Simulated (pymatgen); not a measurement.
# X-ray and neutron powder patterns of SiO₂

SiO₂ in the orthorhombic space group Imma; a = 5.247 Å, b = 9.554 Å and c = 8.883 Å (computed by DFT). Both patterns were computed from this one structure by kinematic theory, for Cu Kα radiation (1.5418 Å) and neutrons of 1 Å (nuclear scattering alone). The axis d doesn’t depend on the wavelength, so lines of the same planes stand at the same place.

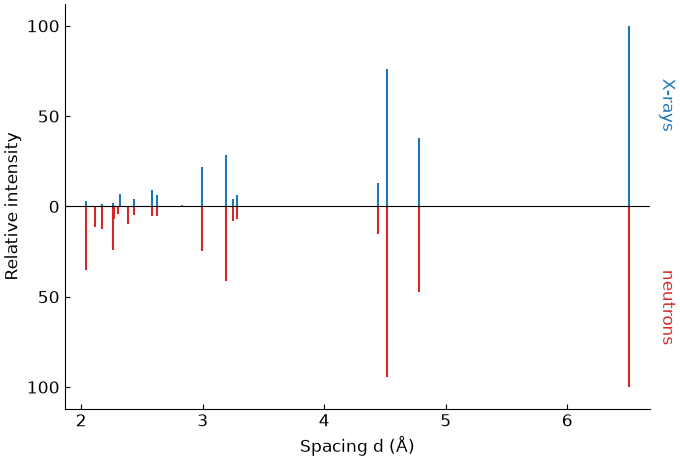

(011), at d = 6.505 Å, is the strongest line with both in the range shown. (222) goes from 3 % with X-rays to 35 % with neutrons. X-rays scatter from electrons, so Si with 14 of them outweighs O with 8, and the atoms' scattering falls off towards small d. Neutrons scatter from nuclei, without such a fall-off, and with scattering lengths that have nothing to do with the number of electrons: 4.1 fm for Si and 5.8 fm for O. The X-ray pattern was computed with a B factor of 2.0 Å², the neutron pattern with the atoms at rest. Both patterns are scaled to their strongest line in the range shown; lines under about 2 % are missing. SiO₂ normally takes another structure (P3₁21).

Run times and hardware (pymatgen, SiO2), all on 1 thread of Arm Neoverse N1, shared host:

| run | wall time |
| --- | --- |
| X-ray powder pattern | 2.8 s |
| neutron powder pattern | 2.6 s |
